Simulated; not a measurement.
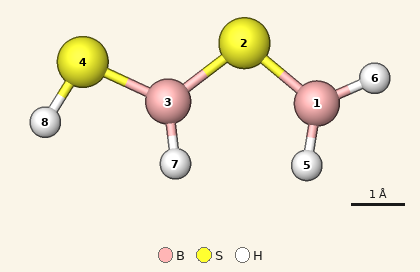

The structure (ball-and-stick view, seen on its broad side; atoms are numbered from 1 in the order of the input).

# Single-point calculation of B2H4S2

B2H4S2, SMILES BSBS, computed with RKS PBE0-D4/def2-TZVPP.

The geometry comes from this level: PBE0-D4/def2-TZVP.

Input file
```yaml
crystal:
  periodic: [false, false, false]
  atoms:
    - {symbol: B, position_ang: [-0.346068, 1.761916, -0.711410]}
    - {symbol: S, position_ang: [-0.302453, 0.914303, 0.857663]}
    - {symbol: B, position_ang: [0.158429, -0.775839, 0.382141]}
    - {symbol: S, position_ang: [0.316335, -1.981910, 1.681771]}
    - {symbol: H, position_ang: [-0.100173, 1.182691, -1.722072]}
    - {symbol: H, position_ang: [-0.630726, 2.918993, -0.683831]}
    - {symbol: H, position_ang: [0.346089, -1.058537, -0.756978]}
    - {symbol: H, position_ang: [0.650668, -3.018816, 0.896816]}
basis:
  gaussian: {orbitals: def2-TZVPP}
hamiltonian: {xc: pbe0, dispersion: d4}
output: {orbitals: {seedname: orbitals}}
```

Machine: 2 threads of Intel Xeon @ 3.00GHz, 15 GiB of memory available, shared host.

Launched with:
```bash
dft run in.yaml --threads 2 --pin off --events-out ev --progress --plain --max-ram 4352MiB
```

Log
```
Functional definition: PBE0
  name "PBE0"
  cite "Adamo & Barone, J. Chem. Phys. 110, 6158 (1999) doi:10.1063/1.478522"
  cite "Perdew, Burke & Ernzerhof, Phys. Rev. Lett. 77, 3865 (1996) doi:10.1103/PhysRevLett.77.3865"
  parent pbe
  parameter a = 0.25
  parameter kappa = 0.804
  parameter beta = 0.06672455060314922
  exchange = (1 - a)*pbe_x(kappa = kappa, mu = beta*pi^2/3) + a*exact_x
  correlation = pbe_c(beta = beta)
1204 factors; their error is unknown
mean field evaluation 1: about -23079.4469 eV, gradient 2.6e1 eV
mean field evaluation 2: about -23079.3430 eV, gradient 2.7e1 eV
mean field evaluation 4: about -23081.5464 eV, gradient 1.4e0 eV
mean field evaluation 8: about -23081.5529 eV, gradient 3.6e-2 eV
mean field evaluation 16: about -23081.5665 eV, gradient 1.6e-5 eV
mean field -23081.56649214 eV, -848.2319233384 hartree, gradient 1.6e-5 eV, S^2 0.000000; 0 other end points of the search recorded, 0 dependent functions left out
reference -23081.56652329 eV, -848.2319244833 hartree; 23, 23 occupied and 179, 179 virtual orbitals, 1204 factors
Total energy: -23081.72022481 eV, -848.2375729097 hartree
```

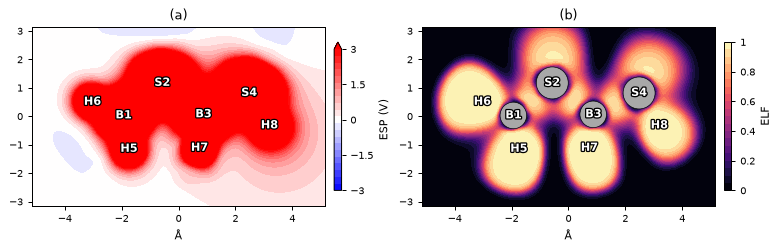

(a) electrostatic potential; (b) ELF on the molecular plane. Grey discs, where drawn, cover atomic cores. The plane passes through B, S and H nuclei. B–S (1.78 Å): the ELF peaks at about 0.95 between the atoms, which marks a covalent bond. S–H (1.34 Å): the ELF climbs to about 1 towards the hydrogen.

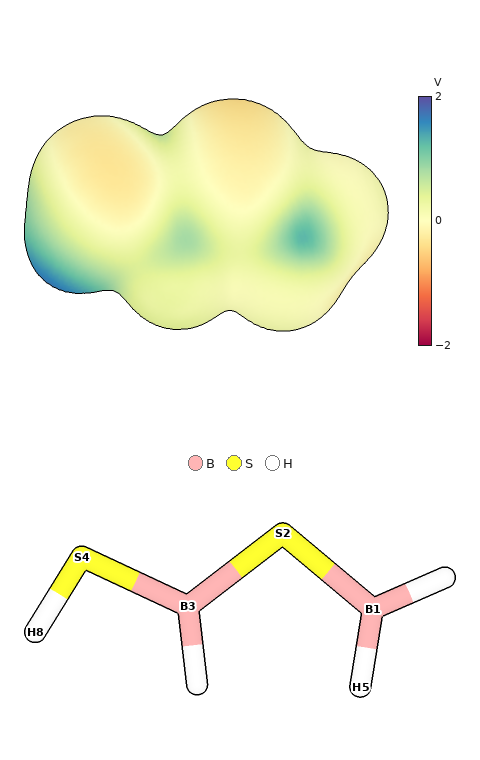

The molecular electrostatic potential painted on the density surface at 0.002 e/bohr³, seen face on; red is negative and blue positive. The bare structure is drawn below in the same view.

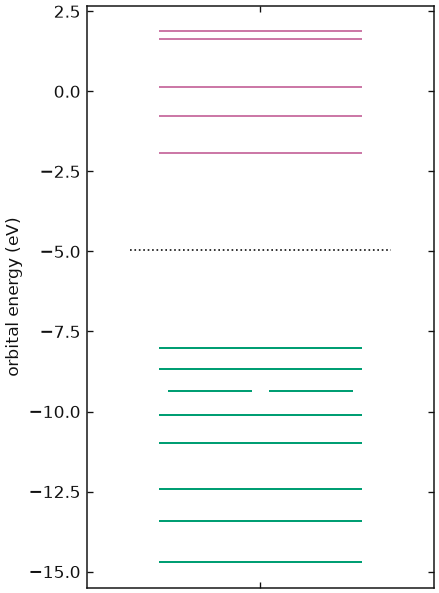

Orbital energies near the frontier; the dotted line parts filled from empty levels, and levels within 0.02 eV of each other stand side by side. Highest filled −8.01 eV, lowest empty −1.92 eV, 6.09 eV apart.

Summary

| quantity | value |
| --- | --- |
| outcome | converged |
| total energy | −23081.7202 eV |
| mean-field energy | −23081.5665 eV |
| dispersion energy | −0.1537 eV |
| SCF solution under orbital rotations | stable |
| HOMO | −8.01 eV |
| LUMO | −1.92 eV |
| wall time | 2.8 s (CPU time 5.2 s) |
| peak memory | 0.43 GiB |
